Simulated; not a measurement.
**TlF3: field-gradient calculation**

TlF3 (Pnma, 16 atoms in the cell), computed with DFT, r2SCAN, plane-wave PAW, default files, scalar-relativistic, frozen cores, no spin polarisation.

The structure derives from a Materials Project entry. It belongs to a series of runs on one base structure; here: functional r2SCAN.

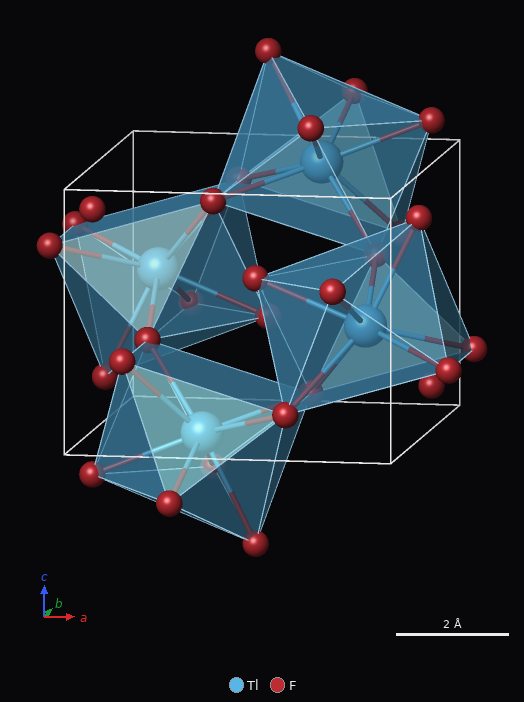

*The input geometry (polyhedral view of the cell of the calculation, seen slightly off an axis; polyhedra are completed across the faces of the cell).*

Key numbers:

- outcome: converged
- space group (tolerance 0.01 Å): Pnma (62)
- electrons treated: 136
- free energy: −55548.6393 eV
- Fermi energy: 5.041 eV
- gap on the k-point mesh: 1.93 eV
- pressure: −0.22 GPa
- field gradient V_zz (10²¹ V/m²): Tl −14.39, Tl −14.39, Tl −14.39, Tl −14.39, F −11.31, F −11.31, F −11.31, F −11.31 (the first 8 of 16 sites)
- largest force (length of the vector), held atoms and coordinates included: 0.048 eV/Å
- hardware: 1 thread of Intel Xeon (Granite Rapids), 64 GiB of memory available, shared host
- wall time: 31 s
- peak memory: 1 GiB

Notes:

The program warns: the field gradients leave out spin–orbit coupling. Spin–orbit coupling is left out, which matters for Tl.

The input:
```yaml
crystal:
  lattice:
    - [5.93318984, 0.0, 0.0]
    - [0.0, 7.00645621, 0.0]
    - [0.0, 0.0, 4.80009224]
  atoms:
    - { symbol: Tl, position: [0.62979863, 0.75, 0.95978001] }
    - { symbol: Tl, position: [0.87020137, 0.25, 0.45978001] }
    - { symbol: Tl, position: [0.12979863, 0.75, 0.54021999] }
    - { symbol: Tl, position: [0.37020137, 0.25, 0.04021999] }
    - { symbol: F, position: [0.16358579, 0.4332536, 0.34243532] }
    - { symbol: F, position: [0.33641421, 0.5667464, 0.84243532] }
    - { symbol: F, position: [0.66358579, 0.0667464, 0.15756468] }
    - { symbol: F, position: [0.83641421, 0.9332536, 0.65756468] }
    - { symbol: F, position: [0.53374192, 0.25, 0.62788619] }
    - { symbol: F, position: [0.96625808, 0.75, 0.12788619] }
    - { symbol: F, position: [0.03374192, 0.25, 0.87211381] }
    - { symbol: F, position: [0.46625808, 0.75, 0.37211381] }
    - { symbol: F, position: [0.16358579, 0.0667464, 0.34243532] }
    - { symbol: F, position: [0.33641421, 0.9332536, 0.84243532] }
    - { symbol: F, position: [0.66358579, 0.4332536, 0.15756468] }
    - { symbol: F, position: [0.83641421, 0.5667464, 0.65756468] }
kpoints:
  mp_grid: { grid: [4, 4, 5] }
scf:
  occupations: { method: fermi_dirac, width: 0.02 }
hamiltonian:
  xc: r2scan
  pseudopotentials: { kind: paw, frozen_core: stored }
output:
  forces: true
  stress: true
  populations: true
  efg: {}
```

Command:
```bash
dft run input.yaml --threads 1 --pin off --max-ram 3072MiB --backend cpu --events-out ev --progress --plain --runs-dir out
```

Output:
```
Tl: output.efg is read without spin–orbit coupling, which moves field gradients at and beside such atoms by some per cent and up to a factor of two; PAW files take it under magnetization.noncollinear and magnetization.spin_orbit
Engine: dft, x86_64-unknown-linux-gnu
Pseudopotentials: kind: paw
Pseudopotential: Tl, paw, valence charge 13, recommended cutoff 500 eV (meta_gga), Tl.paw
Pseudopotential: F, paw, valence charge 7, recommended cutoff 500 eV (meta_gga), F.paw
Functional definition: r2SCAN
  parameter k0 = 0.174
  parameter k1 = 0.065
  parameter a1 = 4.9479
  exchange = r2scan_x(k0 = k0, k1 = k1, a1 = a1)
  correlation = r2scan_c
Crystal: 16 atoms, lattice volume = 199.543 Å³
Basis set: ecut = 500 eV, 5069 PW (Γ), exchange–correlation on 180×216×144 points (64 copies of the dense FFT grid, shifted against one another)
Bands: 84, of which v1, the nominal top of the filled ones, is band 68 counted from 1 (67 counted from 0)
Symmetry: 8 space group operations
Space group: Pnma (ITA 62), of the structure as read, at distance tolerance 5.8e-5 Å
k-points: 27 of 80
Non-local potential: Tl, projectors of the file, l = 0: 2, l = 1: 2, l = 2: 2, l = 3: 1
Non-local potential: F, projectors of the file, l = 0: 2, l = 1: 2, l = 2: 1
PAW form: soft (Blöchl's): semilocal exchange-correlation on the pseudo side does not see the compensation charge
PAW frozen core: Tl, as the file was generated: the input asks for it (`frozen_core: stored`)
PAW frozen core: F, as the file was generated: the input asks for it (`frozen_core: stored`)
PAW one-centre angular grid: Tl, 590 points (default); XC on 160 Gauss nodes
PAW one-centre angular grid: F, 302 points (default); XC on 160 Gauss nodes
Initial density: superposition of atomic densities (neutral atoms: chi_scale 0, normalization atom), corrected by the library's trained network
Initial wavefunctions: pseudopotential atomic-orbital guess
Functional: x = r2scan, c = r2scan; τ floored in thin density (d = 2e-4 eV/Å³)
SCF iter   1: F=—  HF=-55548.521594 eV  |F-HF|=—  |Δ(HF+E_count)|=         —  Δρ=1.50e-2  dr2=3.58e-1  dr2_τ=5.03e-1  ethr=1.77e-3  ⟨swp⟩=6.0  Hψ=8607  notcnv=0  defer=16
preconditioner: auto → Resta (q_TF=auto, 2.559 Å⁻¹)  ε∞=3.9  [insulator: Δε(μ)=2.084 eV  Ē_g=18.041 eV  σ=0.020 eV  W_gap=1.00  n_scr=54 (ndim 8)  ℏωp=30.7 eV  f_vac=0.057  D(μ)=0.00/eV (n_scr^D=0)  ε∞_Penn≈3.9]
SCF iter   2: F=—  HF=-55548.645487 eV  |F-HF|=—  |Δ(HF+E_count)|=   1.24e-1  Δρ=7.57e-3  dr2=6.06e-2  dr2_τ=6.40e-3  ethr=2.63e-4  ⟨swp⟩=2.5  Hψ=4093  notcnv=0  defer=324
SCF iter   3: F=—  HF=-55548.640885 eV  |F-HF|=—  |Δ(HF+E_count)|=   4.60e-3  Δρ=2.35e-3  dr2=9.90e-3  dr2_τ=8.41e-4  ethr=4.45e-5  ⟨swp⟩=2.0  Hψ=2052  notcnv=0  defer=324
SCF iter   4: F=—  HF=-55548.639044 eV  |F-HF|=—  |Δ(HF+E_count)|=   1.84e-3  Δρ=4.50e-4  dr2=2.92e-4  dr2_τ=4.10e-5  ethr=7.28e-6  ⟨swp⟩=2.0  Hψ=3006  notcnv=0  defer=324
SCF iter   5: F=—  HF=-55548.639166 eV  |F-HF|=—  |Δ(HF+E_count)|=   1.23e-4  Δρ=2.25e-4  dr2=7.77e-5  dr2_τ=6.59e-6  ethr=2.14e-7  ⟨swp⟩=2.0  Hψ=3745  notcnv=0  defer=324
SCF iter   6: F=—  HF=-55548.639297 eV  |F-HF|=—  |Δ(HF+E_count)|=   1.31e-4  Δρ=8.50e-5  dr2=1.19e-5  dr2_τ=9.57e-7  ethr=5.71e-8  ⟨swp⟩=2.0  Hψ=3622  notcnv=0  defer=324
SCF iter   7: F=—  HF=-55548.639296 eV  |F-HF|=—  |Δ(HF+E_count)|=   1.25e-6  Δρ=1.63e-5  dr2=5.09e-7  dr2_τ=9.66e-8  ethr=8.75e-9  ⟨swp⟩=2.2  Hψ=3621  notcnv=0  defer=324
SCF iter   8: F=-55548.639296 eV  HF=-55548.639296 eV  |F-HF|=1.57e-8  |Δ(HF+E_count)|=   4.44e-7  Δρ=5.21e-6  dr2=5.66e-8  dr2_τ=3.49e-9  ethr=7.35e-11  ⟨swp⟩=9.6  Hψ=10256  notcnv=0
SCF 1 converged in 8 iterations: F = -55548.639296 eV  dr2 = 5.66e-8
  greatest PAW one-centre occupation: 0.977 electrons in one spin orbital (limit 2), on the Tl atom at site 3 (counted from 0), in its partial waves of l = 2
SCF converged after 8 iterations
Free energy (F): -55548.639296 eV
Harris-Foulkes:  -55548.639296 eV  (|F-HF|=1.57e-8)
Internal energy: -55548.639296 eV  (E = F + TS)
E sigma→0 (E₀):  -55548.639296 eV
Fermi energy:    5.040830 eV
--- Per-component energies (eV) ---
  E_band       = -399.597836
  E_kinetic    = 3869.763545
  E_local      = -9680.482483  (includes V_loc(G=0)·N_el)
  E_nonlocal   = 2161.571893
  E_hartree    = 3565.662240
  E_xc         = -1791.084981
  E_vxc        = -1971.359227  (∫ρ·V_xc dr)
  E_paw        = -43271.413336  (= ΣΔE_a)
  E_vpaw       = -2054.268271  (= ΣTr[D̂ρ^β])
  E_aug_tail   = 0.012134  (compensation charges beyond the density's cutoff)
  E_vtau       = 143.823094  (kinetic-family band-sum trace: ∫τ·v_τ [+ j·A + Jᵃ·Aᵃ] dr)
  E_ewald      = -10402.668308
  E_smearing   = -0.000000  (= −TS)
  E_closure    = -0.000000  (closes the sum)
  Σ components = -55548.639296   (vs F -55548.639296, Δ=0.00e0)
--- Forces (eV/Å), atoms counted from 1 ---
  atom   1  Tl     0.00288119     0.00000000     0.01353634
  atom   2  Tl    -0.00288119     0.00000000     0.01353634
  atom   3  Tl     0.00288119     0.00000000    -0.01353634
  atom   4  Tl    -0.00288119     0.00000000    -0.01353634
  atom   5  F     -0.01970474    -0.03690420     0.00548080
  atom   6  F      0.01970474     0.03690420     0.00548080
  atom   7  F     -0.01970474     0.03690420    -0.00548080
  atom   8  F      0.01970474    -0.03690420    -0.00548080
  atom   9  F      0.04132853    -0.00000000     0.02528180
  atom  10  F     -0.04132853    -0.00000000     0.02528180
  atom  11  F      0.04132853     0.00000000    -0.02528180
  atom  12  F     -0.04132853     0.00000000    -0.02528180
  atom  13  F     -0.01970474     0.03690420     0.00548080
  atom  14  F      0.01970474    -0.03690420     0.00548080
  atom  15  F     -0.01970474    -0.03690420    -0.00548080
  atom  16  F      0.01970474     0.03690420    -0.00548080
  max |Σ_I F_I| component: 6.94e-18 eV/Å
--- Stress (GPa, compression-positive) ---
       -0.464325       0.000000       0.000000
        0.000000      -0.073248       0.000000
        0.000000       0.000000      -0.121127
  P = ⅓ Tr σ = -0.2196 GPa (-2.196 kbar)
--- PAW observables at the nuclei: V_zz in 10²¹ V/m², potentials from the cell's mean, atoms counted from 1 ---
  atom   1  Tl V_zz =   -14.389271   η = 0.1379   by run symmetry: allowed
            electrostatic potential = -17132.001567 V   contact ρ = none
  atom   2  Tl V_zz =   -14.389271   η = 0.1379   by run symmetry: allowed
            electrostatic potential = -17132.001567 V   contact ρ = none
  atom   3  Tl V_zz =   -14.389271   η = 0.1379   by run symmetry: allowed
            electrostatic potential = -17132.001567 V   contact ρ = none
  atom   4  Tl V_zz =   -14.389271   η = 0.1379   by run symmetry: allowed
            electrostatic potential = -17132.001567 V   contact ρ = none
  atom   5  F  V_zz =   -11.308152   η = 0.1491   by run symmetry: allowed
            electrostatic potential = -741.425049 V   contact ρ = none
  atom   6  F  V_zz =   -11.308152   η = 0.1491   by run symmetry: allowed
            electrostatic potential = -741.425049 V   contact ρ = none
  atom   7  F  V_zz =   -11.308152   η = 0.1491   by run symmetry: allowed
            electrostatic potential = -741.425049 V   contact ρ = none
  atom   8  F  V_zz =   -11.308152   η = 0.1491   by run symmetry: allowed
            electrostatic potential = -741.425049 V   contact ρ = none
  atom   9  F  V_zz =   +14.602294   η = 0.5665   by run symmetry: allowed
            electrostatic potential = -741.604764 V   contact ρ = none
  atom  10  F  V_zz =   +14.602294   η = 0.5665   by run symmetry: allowed
            electrostatic potential = -741.604764 V   contact ρ = none
  atom  11  F  V_zz =   +14.602294   η = 0.5665   by run symmetry: allowed
            electrostatic potential = -741.604764 V   contact ρ = none
  atom  12  F  V_zz =   +14.602294   η = 0.5665   by run symmetry: allowed
            electrostatic potential = -741.604764 V   contact ρ = none
  atom  13  F  V_zz =   -11.308152   η = 0.1491   by run symmetry: allowed
            electrostatic potential = -741.425049 V   contact ρ = none
  atom  14  F  V_zz =   -11.308152   η = 0.1491   by run symmetry: allowed
            electrostatic potential = -741.425049 V   contact ρ = none
  atom  15  F  V_zz =   -11.308152   η = 0.1491   by run symmetry: allowed
            electrostatic potential = -741.425049 V   contact ρ = none
  atom  16  F  V_zz =   -11.308152   η = 0.1491   by run symmetry: allowed
            electrostatic potential = -741.425049 V   contact ρ = none
--- Band table (eV; the first three rows and the last of 27) ---
  k-point 0: bands = ["-17.9541", "-17.3568", "-17.3520", "-17.3506", "-17.3203", "-17.1059", "-17.0843", "-17.0688", "-17.0588", "-17.0584", "-16.9558", "-16.9047", "-4.6602", "-4.6539", "-4.5747", "-4.5139", "-4.4721", "-4.4117", "-4.3190", "-4.2976", "-4.2652", "-4.2386", "-4.2160", "-4.1534", "-3.9550", "-3.9265", "-3.9162", "-3.8793", "-3.8402", "-3.8354", "-3.8317", "-3.7987", "-1.3394", "-0.5781", "-0.3405", "0.9694", "1.0507", "1.1698", "1.2341", "1.7453", "1.7705", "1.9613", "2.1015", "2.1088", "2.1997", "2.2397", "2.6882", "2.7082", "2.8638", "2.9800", "3.0339", "3.0756", "3.0813", "3.2603", "3.2701", "3.3320", "3.3670", "3.4901", "3.4901", "3.5506", "3.6923", "3.7343", "3.7427", "3.7903", "3.8610", "3.9183", "3.9922", "3.9956", "5.9760", "9.0671", "9.7687", "10.1049", "14.4284", "15.3161", "15.7098", "16.5655", "16.8613", "17.1351", "17.4459", "17.9585", "18.0404", "18.0850", "18.2684", "19.5814"]
  k-point 1: bands = ["-17.8895", "-17.3854", "-17.3416", "-17.3272", "-17.2993", "-17.1352", "-17.1107", "-17.0913", "-17.0722", "-17.0216", "-16.9698", "-16.9290", "-4.6867", "-4.6584", "-4.5145", "-4.4829", "-4.4805", "-4.4439", "-4.2969", "-4.2920", "-4.2800", "-4.2503", "-4.1867", "-4.1207", "-3.9721", "-3.9400", "-3.9341", "-3.9202", "-3.8507", "-3.8487", "-3.8343", "-3.7771", "-1.1633", "-0.7123", "-0.4263", "0.9730", "1.0465", "1.0682", "1.3666", "1.4137", "1.7719", "1.9319", "2.1345", "2.2033", "2.2201", "2.2689", "2.4838", "2.8106", "2.8848", "2.9154", "3.0334", "3.0880", "3.1542", "3.2545", "3.3175", "3.4168", "3.4293", "3.4552", "3.5115", "3.5958", "3.5997", "3.6740", "3.7391", "3.7421", "3.8213", "3.8721", "3.9880", "4.0164", "6.6700", "9.1302", "9.7124", "9.9261", "14.5981", "15.0617", "15.7878", "16.3531", "16.5973", "17.0741", "17.1589", "17.2907", "17.6343", "18.4354", "19.2291", "19.2970"]
  k-point 2: bands = ["-17.7186", "-17.5115", "-17.3217", "-17.3027", "-17.2615", "-17.1788", "-17.1353", "-17.0878", "-17.0534", "-17.0141", "-17.0069", "-16.9843", "-4.7067", "-4.6756", "-4.4963", "-4.4855", "-4.4460", "-4.4446", "-4.3142", "-4.3029", "-4.2183", "-4.1892", "-4.1040", "-4.0620", "-4.0261", "-4.0117", "-3.9745", "-3.9653", "-3.9105", "-3.8957", "-3.7959", "-3.7632", "-0.8217", "-0.7567", "-0.5423", "0.1971", "1.1262", "1.1477", "1.4194", "1.5015", "1.5783", "1.6766", "2.2211", "2.2823", "2.3547", "2.4767", "2.5796", "2.6434", "2.9011", "2.9352", "3.1222", "3.1845", "3.1861", "3.2618", "3.2888", "3.2937", "3.3779", "3.4091", "3.5038", "3.5669", "3.5767", "3.6281", "3.7715", "3.7906", "3.8203", "3.8227", "4.0182", "4.0220", "7.9908", "9.1470", "9.3852", "9.5470", "14.9873", "15.1563", "15.3583", "15.9711", "16.0869", "16.2262", "17.2621", "17.9082", "18.0688", "18.3767", "18.4217", "18.6663"]
  k-point 26: bands = ["-17.4614", "-17.4614", "-17.4614", "-17.4614", "-17.2113", "-17.2113", "-17.2113", "-17.2113", "-16.9738", "-16.9738", "-16.9738", "-16.9738", "-4.4748", "-4.4748", "-4.4748", "-4.4748", "-4.3063", "-4.3063", "-4.3063", "-4.3063", "-4.2545", "-4.2545", "-4.2545", "-4.2545", "-4.0654", "-4.0654", "-4.0654", "-4.0654", "-3.8983", "-3.8983", "-3.8983", "-3.8983", "-0.3373", "-0.3373", "-0.3373", "-0.3373", "1.3590", "1.3590", "1.3590", "1.3590", "1.8917", "1.8917", "1.8917", "1.8917", "2.1591", "2.1591", "2.1591", "2.1591", "3.0793", "3.0793", "3.0793", "3.0793", "3.3423", "3.3423", "3.3423", "3.3423", "3.5568", "3.5568", "3.5568", "3.5568", "3.7328", "3.7328", "3.7328", "3.7328", "3.8319", "3.8319", "3.8319", "3.8319", "9.2211", "9.2211", "9.2211", "9.2211", "14.8169", "14.8169", "14.8169", "14.8169", "17.0125", "17.0125", "17.0125", "17.0125", "19.1354", "19.1354", "19.1354", "19.1354"]
--- Löwdin populations: 16 sites ---
  site symbol       q [e]
     0     Tl     11.5813
     1     Tl     11.5813
     2     Tl     11.5813
     3     Tl     11.5813
     4      F      7.4397
     5      F      7.4397
     6      F      7.4397
     7      F      7.4397
     8      F      7.4456
     9      F      7.4456
    10      F      7.4456
    11      F      7.4456
    12      F      7.4397
    13      F      7.4397
    14      F      7.4397
    15      F      7.4397
  spilling = 0.002757 (of n_electrons = 136.000000)
```
